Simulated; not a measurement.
# BH₄ (doublet): from Hartree-Fock to the top rungs at distance H1–H2 along a hydrogen transfer = 0.817 Å, cc-pVTZ, part 2 of 2

Gaussian basis; cc-pVTZ, core rule «outside noble gas», up to 1 orbitals frozen. The steps go on from the part before.

## (8) CASSCF and MRCISD+Q, 3 electrons in 3 orbitals

in.yaml reads:

```yaml
crystal:
  periodic: [false, false, false]
  atoms:
    - {symbol: H, position_ang: [-2.216811, 0.000000, 0.000000]}
    - {symbol: H, position_ang: [-1.399811, 0.000000, 0.000000]}
    - {symbol: B, position_ang: [0.204189, 0.000000, 0.000000]}
    - {symbol: H, position_ang: [0.713262, 0.000000, 1.077008]}
    - {symbol: H, position_ang: [0.713262, 0.000000, -1.077008]}
basis:
  gaussian: {orbitals: cc-pVTZ}
magnetization: {spin_polarized: false, initial_magnetization: 1}
correlation: {method: fic_mrcisd_q, electrons: outside_noble_gas, active_space: {window: {electrons: 3, orbitals: 3}}}
```

The run is started by

```
$ dft run in.yaml --threads 2 --pin off --events-out ev --progress --plain --max-ram 16896MiB --backend cuda --devices 0, --max-vram 18GiB
```

Output, shortened:

```text
Functional definition: HF
  name "HF"
  cite "Fock, Z. Phys. 61, 126 (1930) doi:10.1007/BF01340294"
  parent pbe
[...]
469 factors; integrals over basis functions are off by at most 1.3e-3 eV
[...]
mean field -730.85238025 eV, -26.8583295846 hartree, gradient 6.8e-7 eV, S^2 0.750000; 6 other end points of the search recorded, 0 dependent functions left out
reference -730.85238025 eV, -26.8583295846 hartree; 5, 4 occupied and 81, 82 virtual orbitals, 469 factors
state -731.44382922 eV, -26.8800649336 hartree
contracted CI cycle   1: correlation 0.00000000 eV, 0.0000000000 hartree, residual 1.74e1 eV
contracted CI cycle   2: correlation -3.41155733 eV, -0.1253724195 hartree, residual 3.17e0 eV
contracted CI cycle   3: correlation -3.52092400 eV, -0.1293915703 hartree, residual 7.01e-1 eV
contracted CI cycle   4: correlation -3.52741146 eV, -0.1296299803 hartree, residual 2.06e-1 eV
[...]
contracted CI cycle   6: correlation -3.71963436 eV, -0.1366940415 hartree, residual 4.18e-2 eV
contracted CI cycle   7: correlation -3.71965502 eV, -0.1366948006 hartree, residual 1.68e-2 eV
contracted CI cycle   8: correlation -3.71965904 eV, -0.1366949484 hartree, residual 6.67e-3 eV
contracted CI cycle   9: correlation -3.71965977 eV, -0.1366949754 hartree, residual 3.19e-3 eV
contracted CI cycle  10: correlation -3.71965993 eV, -0.1366949811 hartree, residual 1.46e-3 eV
contracted CI cycle  11: correlation -3.71965996 eV, -0.1366949822 hartree, residual 6.02e-4 eV
state -731.22570261 eV, -26.8720489285 hartree; corrected -735.19884105 eV, -27.0180590728 hartree
state -731.22570261 eV, -26.8720489285 hartree; corrected -735.19884105 eV, -27.0180590728 hartree
the orbitals are reached from a further start. From the first start the search ends at -731.44382899 eV, -26.8800649248 hartree
WARN: the results are in doubt because another end's mean lies 0.218 eV lower, and its corrected mean 0.013 eV higher
Total energy: -735.19884105 eV, -27.0180590728 hartree
In doubt: another end's mean lies 0.218 eV lower, and its corrected mean 0.013 eV higher
```

It took 1.8 s on 1 × H100 (card shared with other runs) with 2 threads of AMD EPYC 7R13, shared host; peak host memory 0.83 GiB.

From the report: 9 determinants; active occupations 1.98, 1.00, 0.02. Mind the lines of doubt at the end of the log.

## (9) CASSCF and NEVPT2, 3 electrons in 3 orbitals

Edit in.yaml of step 8 so:

```diff
@@ -11,2 +11,2 @@
 magnetization: {spin_polarized: false, initial_magnetization: 1}
-correlation: {method: fic_mrcisd_q, electrons: outside_noble_gas, active_space: {window: {electrons: 3, orbitals: 3}}}
+correlation: {method: sc_nevpt2, electrons: outside_noble_gas, active_space: {window: {electrons: 3, orbitals: 3}}}
```

The command is unchanged.

Output, shortened:

```text
Functional definition: HF
  name "HF"
  cite "Fock, Z. Phys. 61, 126 (1930) doi:10.1007/BF01340294"
  parent pbe
[...]
469 factors; integrals over basis functions are off by at most 1.3e-3 eV
[...]
mean field -730.85238025 eV, -26.8583295846 hartree, gradient 6.8e-7 eV, S^2 0.750000; 6 other end points of the search recorded, 0 dependent functions left out
reference -730.85238025 eV, -26.8583295846 hartree; 5, 4 occupied and 81, 82 virtual orbitals, 469 factors
state -731.44382922 eV, -26.8800649336 hartree
state -731.44382922 eV, -26.8800649336 hartree; corrected -734.39160504 eV, -26.9883936967 hartree
state -731.22570261 eV, -26.8720489285 hartree
state -731.22570261 eV, -26.8720489285 hartree; corrected -734.32872647 eV, -26.9860829519 hartree
state -731.44382922 eV, -26.8800649336 hartree; corrected -734.39160504 eV, -26.9883936967 hartree
Total energy: -734.39160504 eV, -26.9883936967 hartree
```

Wall time 1.2 s (1 × H100 (card shared with other runs) with 2 threads of AMD EPYC 7R13, shared host); peak host memory 0.8 GiB.

From the report: 9 determinants; active occupations 1.97, 1.00, 0.03.

## (10) CASSCF and MRCISD+Q, 7 electrons in 8 orbitals

Edit in.yaml of step 9 so:

```diff
@@ -11,2 +11,2 @@
 magnetization: {spin_polarized: false, initial_magnetization: 1}
-correlation: {method: sc_nevpt2, electrons: outside_noble_gas, active_space: {window: {electrons: 3, orbitals: 3}}}
+correlation: {method: fic_mrcisd_q, electrons: outside_noble_gas, active_space: {window: {electrons: 7, orbitals: 8}, shells: [{species: B, l: s, shell: 2}, {species: B, l: p, shell: 2}, {species: H, l: s, shell: 1}]}}
```

The command is unchanged.

Output, shortened:

```text
Functional definition: HF
  name "HF"
  cite "Fock, Z. Phys. 61, 126 (1930) doi:10.1007/BF01340294"
  parent pbe
[...]
1021 factors; integrals over basis functions are off by at most 2.0e-7 eV
[...]
mean field -730.85238484 eV, -26.8583297534 hartree, gradient 6.0e-7 eV, S^2 0.750000; 6 other end points of the search recorded, 0 dependent functions left out
reference -730.85238484 eV, -26.8583297534 hartree; 5, 4 occupied and 81, 82 virtual orbitals, 1021 factors
state -732.43833843 eV, -26.9166124729 hartree
contracted CI cycle   1: correlation 0.00000000 eV, 0.0000000000 hartree, residual 1.54e1 eV
contracted CI cycle   2: correlation -2.49201467 eV, -0.0915798501 hartree, residual 3.46e0 eV
contracted CI cycle   3: correlation -2.61807947 eV, -0.0962126460 hartree, residual 8.28e-1 eV
contracted CI cycle   4: correlation -2.62517228 eV, -0.0964733018 hartree, residual 1.90e-1 eV
contracted CI cycle   5: correlation -2.62557058 eV, -0.0964879390 hartree, residual 4.76e-2 eV
contracted CI cycle   6: correlation -2.62559380 eV, -0.0964887925 hartree, residual 1.18e-2 eV
contracted CI cycle   7: correlation -2.62559522 eV, -0.0964888447 hartree, residual 2.97e-3 eV
contracted CI cycle   8: correlation -2.62559532 eV, -0.0964888482 hartree, residual 8.05e-4 eV
state -732.43833843 eV, -26.9166124729 hartree; corrected -735.17631201 eV, -27.0172311459 hartree
Total energy: -735.17631201 eV, -27.0172311459 hartree
Checks for a lower state left out: starts, orbital_swaps
```

It took 2.6 s on 1 × H100 (card shared with other runs) with 2 threads of AMD EPYC 7R13, shared host; peak host memory 0.88 GiB.

From the report: 990 determinants; active occupations 1.98, 1.98, 1.97, 1.00, 0.03, 0.02, 0.02, 0.01.

## (11) CASSCF and NEVPT2, 7 electrons in 8 orbitals

Edit in.yaml of step 10 so:

```diff
@@ -11,2 +11,2 @@
 magnetization: {spin_polarized: false, initial_magnetization: 1}
-correlation: {method: fic_mrcisd_q, electrons: outside_noble_gas, active_space: {window: {electrons: 7, orbitals: 8}, shells: [{species: B, l: s, shell: 2}, {species: B, l: p, shell: 2}, {species: H, l: s, shell: 1}]}}
+correlation: {method: sc_nevpt2, electrons: outside_noble_gas, active_space: {window: {electrons: 7, orbitals: 8}, shells: [{species: B, l: s, shell: 2}, {species: B, l: p, shell: 2}, {species: H, l: s, shell: 1}]}}
```

The run is started by

```
$ dft run in.yaml --threads 1 --pin off --events-out ev --progress --plain --max-ram 2816MiB --backend cpu
```

Output:

```text
Functional definition: HF
  name "HF"
  cite "Fock, Z. Phys. 61, 126 (1930) doi:10.1007/BF01340294"
  parent pbe
  exchange = exact_x
  correlation = 0
1021 factors; integrals over basis functions are off by at most 2.0e-7 eV
mean field evaluation 1: about -730.1441 eV, gradient 9.6e0 eV
mean field evaluation 2: about -730.1429 eV, gradient 9.6e0 eV
mean field evaluation 4: about -730.8468 eV, gradient 6.0e-1 eV
mean field evaluation 8: about -730.8524 eV, gradient 4.4e-3 eV
mean field evaluation 16: about -730.1584 eV, gradient 5.4e-2 eV
mean field evaluation 32: about -730.8476 eV, gradient 4.8e-1 eV
mean field -730.85238484 eV, -26.8583297534 hartree, gradient 6.0e-7 eV, S^2 0.750000; 6 other end points of the search recorded, 0 dependent functions left out
reference -730.85238484 eV, -26.8583297534 hartree; 5, 4 occupied and 81, 82 virtual orbitals, 1021 factors
state -732.43833843 eV, -26.9166124729 hartree
state -732.43833843 eV, -26.9166124729 hartree; corrected -734.49528906 eV, -26.9922040140 hartree
Total energy: -734.49528906 eV, -26.9922040140 hartree
Checks for a lower state left out: starts, orbital_swaps
```

It took 3.6 s on 1 thread of AMD EPYC 7R13, shared host.

From the report: 990 determinants; active occupations 1.98, 1.98, 1.97, 1.00, 0.03, 0.02, 0.02, 0.01.

## (12) Natural occupations

Natural occupations of the CASSCF valence state about the gap (report; correlated orbitals 1 to 8): 1.979, 1.977, 1.972, 1.000, 0.027, 0.019, 0.016, 0.009. The count of effectively unpaired electrons, Σ n²(2 − n)², is 1.01; a single determinant of this spin has 1.

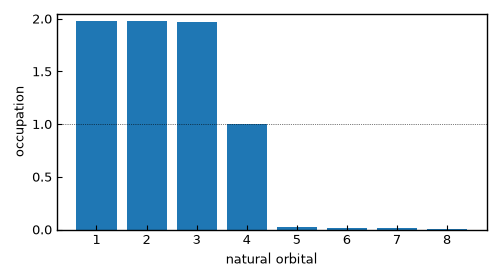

Natural occupations of the CASSCF valence state.

## (13) The ladder

The yardstick is UCCSDT(Q), where the cluster series has nearly closed. Rows without a time come out of other runs: HF, MP2 and CCSD of CCSD(T), CCSDT of CCSDT(Q), CASSCF and MRCISD of the multireference runs.

Differences are taken before rounding.

```csv
method,energy from the lowest RHF (meV),from UCCSDT(Q) (meV),time
RHF,0.0,+4339.5,
UHF,-171.7,+4167.9,
RMP2,-3509.5,+830.0,
UMP2,-3502.5,+837.1,
RCCSD,-4237.5,+102.0,
UCCSD,-4239.8,+99.8,
RCCSD(T),-4321.5,+18.0,3.2 s
UCCSD(T),-4321.0,+18.5,3 s
BCCD(T),-4321.2,+18.3,2.1 s (GPU)
RCCSDT,-4337.6,+2.0,
UCCSDT,-4337.8,+1.7,
RCCSDT(Q),-4339.2,+0.3,4.2 s (GPU)
UCCSDT(Q),-4339.5,0,3.6 s (GPU)
CASSCF pair,-591.4,+3748.1,
NEVPT2 pair,-3539.2,+800.3,1.2 s (GPU)
CASSCF valence,-1586.0,+2753.6,
NEVPT2 valence,-3642.9,+696.6,3.6 s
MRCISD valence,-4211.6,+128.0,
MRCISD+Q valence,-4323.9,+15.6,2.6 s (GPU)
```

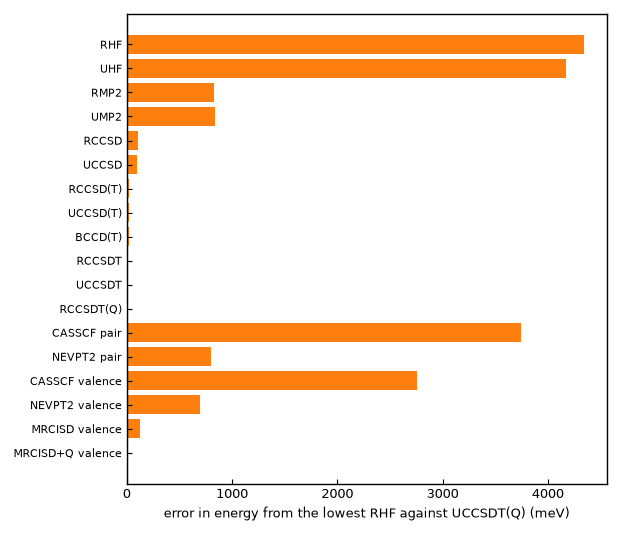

Deviations from UCCSDT(Q), method by method.

Some runs used a GPU and others CPU threads alone; cost is compared among the GPU runs only.

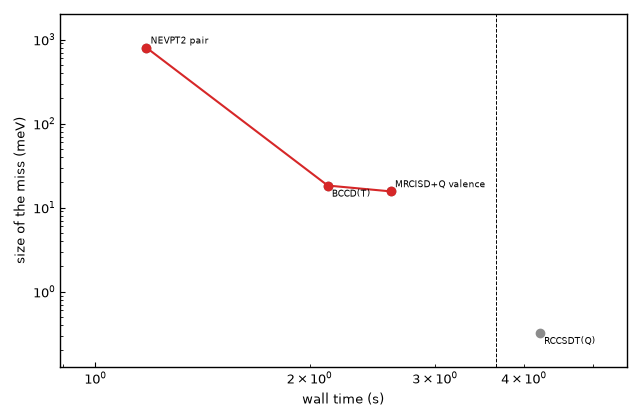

Miss against cost. Red marks the levels that no quicker level drawn beats (of those quicker than the yardstick), and the dashed line is the time of UCCSDT(Q). Times are from a shared host.

Not comparable, so not listed: CASSCF and MRCISD+Q, 3 electrons in 3 orbitals (they don't share determinant, frozen orbitals or solution with the rows shown, or repeat one).

## (14) Summary of results

The summary covers parts 1 to 2.

| quantity | value |
| --- | --- |
| UCCSDT(Q) below the RHF energy | -4.3395 eV |
| RMP2 from UCCSDT(Q) | +830.0 meV |
| UMP2 from UCCSDT(Q) | +837.1 meV |
| RCCSD from UCCSDT(Q) | +102.0 meV |
| RCCSD(T) from UCCSDT(Q) | +18.0 meV |
| UCCSD(T) from UCCSDT(Q) | +18.5 meV |
| RCCSDT(Q) from UCCSDT(Q) | +0.3 meV |
| NEVPT2 pair from UCCSDT(Q) | +800.3 meV |
| NEVPT2 valence from UCCSDT(Q) | +696.6 meV |
| MRCISD+Q valence from UCCSDT(Q) | +15.6 meV |
| levels within 1 kcal/mol (43 meV) | RCCSD(T), UCCSD(T), BCCD(T), RCCSDT, UCCSDT, RCCSDT(Q), MRCISD+Q valence |
| T1 diagnostic | 0.023 |
| effectively unpaired electrons | 1.01 |

RCCSD(T) lands +18.0 meV from the yardstick (0.4 % of the correlation energy). One determinant dominates. Of the multireference levels listed MRCISD+Q valence comes nearest in total energy (+15.6 meV), which doesn't show that its space is the better one. These misses are within one basis, not against nature; the frozen cores of restricted and unrestricted runs differ, which can shift their rows.

For cost: MRCISD+Q valence gets within 15.6 meV in 2.6 s, where UCCSDT(Q) took 3.6 s; the quickest level in the cost chart, NEVPT2 pair, takes 1.2 s and misses by 800.3 meV.
